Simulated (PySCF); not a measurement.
# Run report: AlH$_{2}$S$_{2}$Br, energy and gradient calculation

System: AlH$_{2}$S$_{2}$Br, SMILES [SH][Al]([SH])[Br].
Method: BLYP/def2-SVPD, RKS (PySCF 2.14.0).

The geometry comes from this level: PBE0-D4/def2-TZVP. Figures and captions count atoms from 1; the log counts them from 0 in places.

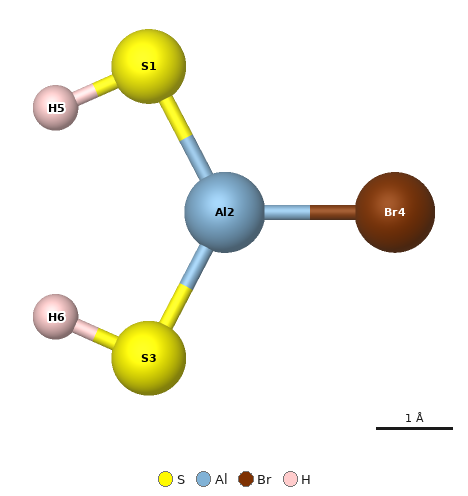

Figure 1. The structure (ball-and-stick view, seen on its broad side; atoms are numbered from 1 in the order of the input). Sticks mark near contacts.

### Input file (input.py)
```python
# [SH][Al]([SH])[Br]
import pyscf.grad
from pyscf import gto, dft

mol = gto.M(
    atom=[
    ('S', (-0.446300, 1.321800, -1.353700)),
    ('Al', (0.031500, -0.579100, -0.422600)),
    ('S', (0.439700, -0.861700, 1.689800)),
    ('Br', (0.109300, -2.388600, -1.743400)),
    ('H', (-0.374900, 2.001800, -0.196100)),
    ('H', (0.282900, 0.441800, 1.979900)),
],
    spin=0,
    verbose=4,
    basis='def2-svpd',
    max_memory=1860,
)

ks = dft.RKS(mol, xc='blyp')
ks.conv_tol = 1e-10
ks.grids.level = 5
ks.kernel()
if not ks.converged:
    ks = ks.newton().run(ks.mo_coeff, ks.mo_occ)

energy = ks.e_tot
print('E = %.10f Eh' % energy)
grad = ks.Gradients().kernel()
ks.analyze()
```

Hardware: 1 thread of Intel Xeon @ 2.50GHz (Skylake/Cascade Lake), 189 GiB of memory available, shared host.

Launch command:
```bash
OMP_NUM_THREADS=1 python input.py
```

### Output
```
PySCF version 2.14.0

[INPUT] num. atoms = 6
[INPUT] num. electrons = 82
[INPUT] charge = 0
[INPUT] spin (= nelec alpha-beta = 2S) = 0
[INPUT] symmetry False subgroup None
[INPUT] Mole.unit = angstrom
[INPUT] Symbol           X                Y                Z      unit          X                Y                Z       unit  Magmom
[INPUT]  1 S     -0.446300000000   1.321800000000  -1.353700000000 AA   -0.843384769393   2.497839991450  -2.558122254824 Bohr   0.0
[INPUT]  2 Al     0.031500000000  -0.579100000000  -0.422600000000 AA    0.059526372924  -1.094340398736  -0.798598260241 Bohr   0.0
[INPUT]  3 S      0.439700000000  -0.861700000000   1.689800000000 AA    0.830912576971  -1.628377001538   3.193259205290 Bohr   0.0
[INPUT]  4 Br     0.109300000000  -2.388600000000  -1.743400000000 AA    0.206547065415  -4.513799821136  -3.294548525567 Bohr   0.0
[INPUT]  5 H     -0.374900000000   2.001800000000  -0.196100000000 AA   -0.708458324099   3.782853756154  -0.370575293027 Bohr   0.0
[INPUT]  6 H      0.282900000000   0.441800000000   1.979900000000 AA    0.534603520639   0.834881001833   3.741468754026 Bohr   0.0

nuclear repulsion = 431.935845206006
number of shells = 55
number of NR pGTOs = 235
number of NR cGTOs = 135
basis = def2-svpd
ecp = {}

******** <class 'pyscf.dft.rks.RKS'> ********
method = RKS
initial guess = minao
damping factor = 0
level_shift factor = 0
DIIS = <class 'pyscf.scf.diis.CDIIS'>
diis_start_cycle = 1
diis_space = 8
diis_damp = 0
SCF conv_tol = 1e-10
SCF conv_tol_grad = None
SCF max_cycles = 50
direct_scf = True
direct_scf_tol = 1e-13
XC library pyscf.dft.libxc version 7.0.0
    S. Lehtola, C. Steigemann, M. J.T. Oliveira, and M. A.L. Marques.,  SoftwareX 7, 1–5 (2018)
XC functionals = blyp
    A. D. Becke.,  Phys. Rev. A 38, 3098 (1988)
    C. Lee, W. Yang, and R. G. Parr.,  Phys. Rev. B 37, 785 (1988)
    B. Miehlich, A. Savin, H. Stoll, and H. Preuss.,  Chem. Phys. Lett. 157, 200 (1989)
radial grids:
    Treutler-Ahlrichs [JCP 102, 346 (1995); DOI:10.1063/1.469408] (M4) radial grids

becke partition: Becke, JCP 88, 2547 (1988); DOI:10.1063/1.454033
pruning grids: <function nwchem_prune>
grids dens level: 5
symmetrized grids: False
atomic radii adjust function: <function treutler_atomic_radii_adjust>
small_rho_cutoff = 0
Set gradient conv threshold to 1e-05
Initial guess from minao.
tot grids = 220960
init E= -3612.87706709426
  HOMO = -0.286309889551824  LUMO = -0.0797431218283791  gap/eV = 5.62097
cycle= 1 E= -3613.67441099082  delta_E= -0.797  |g|= 0.398  |ddm|= 3.15
  HOMO = -0.203302332621361  LUMO = -0.0652425741831921  gap/eV = 3.75680
cycle= 2 E= -3613.59862065041  delta_E= 0.0758  |g|= 0.603  |ddm|= 1.63
  HOMO = -0.240351117588403  LUMO = -0.0621826491225685  gap/eV = 4.84821
cycle= 3 E= -3613.72007714858  delta_E= -0.121  |g|= 0.103  |ddm|= 1.07
  HOMO = -0.24492425371385  LUMO = -0.0699944212712897  gap/eV = 4.76008
cycle= 4 E= -3613.72291877985  delta_E= -0.00284  |g|= 0.0284  |ddm|= 0.174
  HOMO = -0.242334080870968  LUMO = -0.0677394985519371  gap/eV = 4.75096
cycle= 5 E= -3613.72318873649  delta_E= -0.00027  |g|= 0.00816  |ddm|= 0.0624
  HOMO = -0.242820782410593  LUMO = -0.0679980651467105  gap/eV = 4.75717
cycle= 6 E= -3613.72321124584  delta_E= -2.25e-05  |g|= 0.00272  |ddm|= 0.0152
  HOMO = -0.242881797545031  LUMO = -0.0680883473721288  gap/eV = 4.75637
cycle= 7 E= -3613.72321321792  delta_E= -1.97e-06  |g|= 0.000291  |ddm|= 0.00363
  HOMO = -0.242905525953504  LUMO = -0.0680873747088815  gap/eV = 4.75704
cycle= 8 E= -3613.72321323567  delta_E= -1.77e-08  |g|= 0.00015  |ddm|= 0.000554
  HOMO = -0.242894018289813  LUMO = -0.0680849479750063  gap/eV = 4.75680
cycle= 9 E= -3613.72321324411  delta_E= -8.45e-09  |g|= 1.33e-05  |ddm|= 0.000253
  HOMO = -0.242895101145742  LUMO = -0.0680851170259773  gap/eV = 4.75682
cycle= 10 E= -3613.72321324415  delta_E= -4e-11  |g|= 2.2e-06  |ddm|= 2.66e-05
  HOMO = -0.242895247800692  LUMO = -0.06808522730848  gap/eV = 4.75682
```

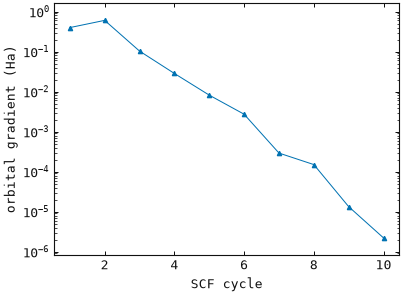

Figure 2. Convergence of the self-consistent field: orbital gradient against the SCF cycle. The residual falls almost steadily, with no more than small rises.

```
Extra cycle  E= -3613.72321324415  delta_E= 9.09e-12  |g|= 2.23e-06  |ddm|= 6.92e-06
converged SCF energy = -3613.72321324415
E = -3613.7232132441 Eh

******** <class 'pyscf.grad.rks.Gradients'> for <class 'pyscf.dft.rks.RKS'> ********
unit = Eh/Bohr
grid_response = False
--------------- RKS gradients ---------------
         x                y                z
0 S     0.0028951827    -0.0043431887     0.0130902541
1 Al    -0.0000446862     0.0010258958     0.0007424752
2 S    -0.0031739076     0.0109048034    -0.0082558468
3 Br    -0.0003576091     0.0085894610     0.0062753820
4 H    -0.0003220540    -0.0063042806    -0.0084524778
5 H     0.0010129019    -0.0098744715    -0.0033891740
----------------------------------------------
**** SCF Summaries ****
Total Energy =                       -3613.723213244145882
Nuclear Repulsion Energy =             431.935845206005865
One-electron Energy =                -5880.905614492560744
Two-electron Energy =                 1835.246556042408656
Two-electron Coulomb Energy =         1997.350454015872174
DFT Exchange-Correlation Energy =     -162.103897973463489
HOMO-LUMO gap [eV] =                     4.756822947777699
**** MO energy ****
MO #1   energy= -481.07890635539   occ= 2
MO #2   energy= -88.1188926093958  occ= 2
MO #3   energy= -88.1188768490405  occ= 2
MO #4   energy= -61.8074802161528  occ= 2
MO #5   energy= -55.7481871255051  occ= 2
MO #6   energy= -55.7465518769959  occ= 2
MO #7   energy= -55.7463186697158  occ= 2
MO #8   energy= -55.5083856288682  occ= 2
MO #9   energy= -8.39970056065147  occ= 2
MO #10  energy= -7.69306223427815  occ= 2
MO #11  energy= -7.69304858008685  occ= 2
MO #12  energy= -6.28075578508703  occ= 2
MO #13  energy= -6.27488139547124  occ= 2
MO #14  energy= -6.27406655718495  occ= 2
MO #15  energy= -5.72848844136583  occ= 2
MO #16  energy= -5.7284776496751   occ= 2
MO #17  energy= -5.72435057091439  occ= 2
MO #18  energy= -5.72433939122976  occ= 2
MO #19  energy= -5.72044724415161  occ= 2
MO #20  energy= -5.72044447955853  occ= 2
MO #21  energy= -3.99587414532643  occ= 2
MO #22  energy= -2.61127992342672  occ= 2
MO #23  energy= -2.60824892178888  occ= 2
MO #24  energy= -2.60693477367557  occ= 2
MO #25  energy= -2.48818049903107  occ= 2
MO #26  energy= -2.48664104897262  occ= 2
MO #27  energy= -2.4860413246732   occ= 2
MO #28  energy= -2.48158960568214  occ= 2
MO #29  energy= -2.48157038921126  occ= 2
MO #30  energy= -0.708863347388091 occ= 2
MO #31  energy= -0.676040319017328 occ= 2
MO #32  energy= -0.665365223222829 occ= 2
MO #33  energy= -0.408988909851846 occ= 2
MO #34  energy= -0.384137960281125 occ= 2
MO #35  energy= -0.355476297842221 occ= 2
MO #36  energy= -0.314086724007542 occ= 2
MO #37  energy= -0.288867215436514 occ= 2
MO #38  energy= -0.283139363599204 occ= 2
MO #39  energy= -0.26711739579024  occ= 2
MO #40  energy= -0.255117994042754 occ= 2
MO #41  energy= -0.242895247800692 occ= 2
MO #42  energy= -0.06808522730848  occ= 0
MO #43  energy= -0.0571987535873748 occ= 0
MO #44  energy= -0.0457516687111048 occ= 0
MO #45  energy= -0.0131620010845586 occ= 0
MO #46  energy= -0.00396583460967292 occ= 0
MO #47  energy= 0.0158381431606736 occ= 0
MO #48  energy= 0.0332144744427958 occ= 0
MO #49  energy= 0.036911669494889  occ= 0
MO #50  energy= 0.0384031167240624 occ= 0
MO #51  energy= 0.0391649514221293 occ= 0
MO #52  energy= 0.0415929820308472 occ= 0
MO #53  energy= 0.0514544712754192 occ= 0
MO #54  energy= 0.0579972430903259 occ= 0
MO #55  energy= 0.0639393768448246 occ= 0
MO #56  energy= 0.0692803310136547 occ= 0
MO #57  energy= 0.0742516498675974 occ= 0
MO #58  energy= 0.0762681366845395 occ= 0
MO #59  energy= 0.0863793866594675 occ= 0
MO #60  energy= 0.100821329445067  occ= 0
MO #61  energy= 0.1029850539475    occ= 0
MO #62  energy= 0.123327938269991  occ= 0
MO #63  energy= 0.144358856107269  occ= 0
MO #64  energy= 0.166083801471447  occ= 0
MO #65  energy= 0.172922492734417  occ= 0
MO #66  energy= 0.185817213926334  occ= 0
MO #67  energy= 0.189704871647268  occ= 0
MO #68  energy= 0.194254595709996  occ= 0
MO #69  energy= 0.203061706177567  occ= 0
MO #70  energy= 0.216924051481245  occ= 0
MO #71  energy= 0.22399477885481   occ= 0
MO #72  energy= 0.23413364259057   occ= 0
MO #73  energy= 0.246450553895318  occ= 0
MO #74  energy= 0.248116845109348  occ= 0
MO #75  energy= 0.251005084279407  occ= 0
MO #76  energy= 0.257446801222002  occ= 0
MO #77  energy= 0.259340628803419  occ= 0
MO #78  energy= 0.264051037792397  occ= 0
MO #79  energy= 0.269348746377894  occ= 0
MO #80  energy= 0.278786917324454  occ= 0
MO #81  energy= 0.285701976423842  occ= 0
MO #82  energy= 0.324999044179863  occ= 0
MO #83  energy= 0.334688891592667  occ= 0
MO #84  energy= 0.344092026305308  occ= 0
MO #85  energy= 0.350530886996022  occ= 0
MO #86  energy= 0.359084721737713  occ= 0
MO #87  energy= 0.422974007422904  occ= 0
MO #88  energy= 0.429287001908175  occ= 0
MO #89  energy= 0.462043625245     occ= 0
MO #90  energy= 0.492308176389002  occ= 0
MO #91  energy= 0.504978315450086  occ= 0
MO #92  energy= 0.507270129856432  occ= 0
MO #93  energy= 0.526701700539856  occ= 0
MO #94  energy= 0.550738761158203  occ= 0
MO #95  energy= 0.577449249581158  occ= 0
MO #96  energy= 0.645535702338673  occ= 0
MO #97  energy= 0.64601219540365   occ= 0
MO #98  energy= 0.674533665121176  occ= 0
MO #99  energy= 0.685313077894615  occ= 0
MO #100 energy= 0.686199869059256  occ= 0
MO #101 energy= 0.698067377936473  occ= 0
MO #102 energy= 0.711753482656343  occ= 0
MO #103 energy= 0.721335713736675  occ= 0
MO #104 energy= 0.732032133584618  occ= 0
MO #105 energy= 0.751506677087623  occ= 0
MO #106 energy= 0.780907318010315  occ= 0
MO #107 energy= 0.796380664190218  occ= 0
MO #108 energy= 0.806317108003194  occ= 0
MO #109 energy= 0.813966175526436  occ= 0
MO #110 energy= 0.815775173058014  occ= 0
MO #111 energy= 0.843486429503968  occ= 0
MO #112 energy= 0.861386532031617  occ= 0
MO #113 energy= 0.872193088548492  occ= 0
MO #114 energy= 0.900977585246276  occ= 0
MO #115 energy= 0.902532802955601  occ= 0
MO #116 energy= 0.923756552040033  occ= 0
MO #117 energy= 0.961874702384195  occ= 0
MO #118 energy= 0.987431715357897  occ= 0
MO #119 energy= 1.01172476333575   occ= 0
MO #120 energy= 1.12192774602425   occ= 0
MO #121 energy= 1.15876644749435   occ= 0
MO #122 energy= 1.21096325680039   occ= 0
MO #123 energy= 1.22856007404328   occ= 0
MO #124 energy= 1.24175991815542   occ= 0
MO #125 energy= 1.61397231717544   occ= 0
MO #126 energy= 1.62782399081519   occ= 0
MO #127 energy= 1.70820906784138   occ= 0
MO #128 energy= 1.7285928151132    occ= 0
MO #129 energy= 2.15769340493183   occ= 0
MO #130 energy= 2.18859693943399   occ= 0
MO #131 energy= 3.4370423001123    occ= 0
MO #132 energy= 3.44056417945516   occ= 0
MO #133 energy= 3.46692531840863   occ= 0
MO #134 energy= 3.48962348462457   occ= 0
MO #135 energy= 3.60720832640245   occ= 0
 ** Mulliken pop on meta-lowdin orthogonal AOs  **
 ** Mulliken pop  **
pop of  0 S 1s            1.99999
pop of  0 S 2s            1.99972
pop of  0 S 3s            1.70077
pop of  0 S 4s            0.00275
pop of  0 S 5s            0.00079
pop of  0 S 2px           1.99988
pop of  0 S 2py           1.99982
pop of  0 S 2pz           1.99982
pop of  0 S 3px           1.80523
pop of  0 S 3py           1.35484
pop of  0 S 3pz           1.38285
pop of  0 S 4px           0.00149
pop of  0 S 4py           0.00455
pop of  0 S 4pz           0.00302
pop of  0 S 5px           0.00033
pop of  0 S 5py           0.00043
pop of  0 S 5pz           0.00070
pop of  0 S 3dxy          0.00205
pop of  0 S 3dyz          0.00758
pop of  0 S 3dz^2         0.00679
pop of  0 S 3dxz          0.00428
pop of  0 S 3dx2-y2       0.00336
pop of  0 S 4dxy          0.00024
pop of  0 S 4dyz          0.00127
pop of  0 S 4dz^2         0.00032
pop of  0 S 4dxz          0.00070
pop of  0 S 4dx2-y2       0.00059
pop of  1 Al 1s           1.99998
pop of  1 Al 2s           1.99956
pop of  1 Al 3s           0.80922
pop of  1 Al 4s           0.01245
pop of  1 Al 5s           0.00029
pop of  1 Al 2px          1.99975
pop of  1 Al 2py          1.99970
pop of  1 Al 2pz          1.99970
pop of  1 Al 3px          0.44621
pop of  1 Al 3py          0.48922
pop of  1 Al 3pz          0.52186
pop of  1 Al 4px          0.00362
pop of  1 Al 4py          0.01393
pop of  1 Al 4pz          0.01464
pop of  1 Al 3dxy         0.00996
pop of  1 Al 3dyz         0.00916
pop of  1 Al 3dz^2        0.01008
pop of  1 Al 3dxz         0.01016
pop of  1 Al 3dx2-y2      0.00645
pop of  1 Al 4dxy         0.00024
pop of  1 Al 4dyz         0.00228
pop of  1 Al 4dz^2        0.00168
pop of  1 Al 4dxz         0.00018
pop of  1 Al 4dx2-y2      0.00071
pop of  2 S 1s            1.99999
pop of  2 S 2s            1.99972
pop of  2 S 3s            1.70082
pop of  2 S 4s            0.00275
pop of  2 S 5s            0.00079
pop of  2 S 2px           1.99988
pop of  2 S 2py           1.99981
pop of  2 S 2pz           1.99984
pop of  2 S 3px           1.80429
pop of  2 S 3py           1.25563
pop of  2 S 3pz           1.48297
pop of  2 S 4px           0.00149
pop of  2 S 4py           0.00482
pop of  2 S 4pz           0.00275
pop of  2 S 5px           0.00033
pop of  2 S 5py           0.00079
pop of  2 S 5pz           0.00033
pop of  2 S 3dxy          0.00278
pop of  2 S 3dyz          0.00363
pop of  2 S 3dz^2         0.00793
pop of  2 S 3dxz          0.00360
pop of  2 S 3dx2-y2       0.00610
pop of  2 S 4dxy          0.00055
pop of  2 S 4dyz          0.00123
pop of  2 S 4dz^2         0.00045
pop of  2 S 4dxz          0.00036
pop of  2 S 4dx2-y2       0.00054
pop of  3 Br 1s           2.00000
pop of  3 Br 2s           1.99988
pop of  3 Br 3s           1.99922
pop of  3 Br 4s           1.88357
pop of  3 Br 5s           0.00170
pop of  3 Br 6s           0.00088
pop of  3 Br 2px          1.99999
pop of  3 Br 2py          1.99999
pop of  3 Br 2pz          1.99999
pop of  3 Br 3px          1.99977
pop of  3 Br 3py          1.99974
pop of  3 Br 3pz          1.99976
pop of  3 Br 4px          1.87511
pop of  3 Br 4py          1.69302
pop of  3 Br 4pz          1.79282
pop of  3 Br 5px          0.00144
pop of  3 Br 5py          0.00153
pop of  3 Br 5pz          0.00170
pop of  3 Br 6px          0.00040
pop of  3 Br 6py          0.00036
pop of  3 Br 6pz          0.00041
pop of  3 Br 3dxy         1.99986
pop of  3 Br 3dyz         1.99984
pop of  3 Br 3dz^2        1.99986
pop of  3 Br 3dxz         1.99987
pop of  3 Br 3dx2-y2      1.99986
pop of  3 Br 4dxy         0.00243
pop of  3 Br 4dyz         0.00667
pop of  3 Br 4dz^2        0.00199
pop of  3 Br 4dxz         0.00143
pop of  3 Br 4dx2-y2      0.00362
pop of  3 Br 5dxy         0.00023
pop of  3 Br 5dyz         0.00034
pop of  3 Br 5dz^2        0.00027
pop of  3 Br 5dxz         0.00018
pop of  3 Br 5dx2-y2      0.00029
pop of  3 Br 6dxy         0.00005
pop of  3 Br 6dyz         0.00007
pop of  3 Br 6dz^2        0.00013
pop of  3 Br 6dxz         0.00006
pop of  3 Br 6dx2-y2      0.00008
pop of  4 H 1s            0.88184
pop of  4 H 2s            0.01010
pop of  4 H 2px           0.00216
pop of  4 H 2py           0.00242
pop of  4 H 2pz           0.00213
pop of  4 H 3px           0.00021
pop of  4 H 3py           0.00023
pop of  4 H 3pz           0.00200
pop of  5 H 1s            0.88184
pop of  5 H 2s            0.01009
pop of  5 H 2px           0.00216
pop of  5 H 2py           0.00292
pop of  5 H 2pz           0.00162
pop of  5 H 3px           0.00024
pop of  5 H 3py           0.00170
pop of  5 H 3pz           0.00051
 ** Mulliken atomic charges  **
charge of    0S =     -0.28416
charge of    1Al =      0.63896
charge of    2S =     -0.28417
charge of    3Br =     -0.26845
charge of    4H =      0.09891
charge of    5H =      0.09892
Dipole moment(X, Y, Z, Debye): -0.06227,  1.44741,  1.05643
```

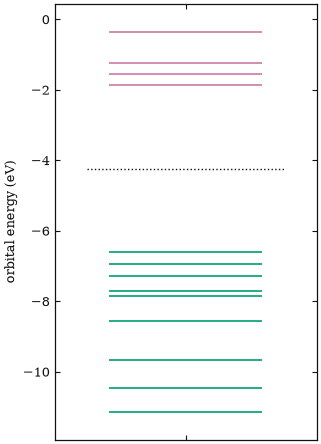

Figure 3. Orbital energies near the frontier; the dotted line parts filled from empty levels, and levels within 0.02 eV of each other stand side by side. Highest filled −6.61 eV, lowest empty −1.85 eV, 4.76 eV apart.

### Results in brief

```csv
quantity,value
outcome,converged
total energy,−3613.723213 hartree
basis functions,135
largest force,0.725 eV/Å
HOMO,−6.61 eV
LUMO,−1.85 eV
dipole moment,1.79 D
wall time,97 s
peak memory,1.5 GiB
```
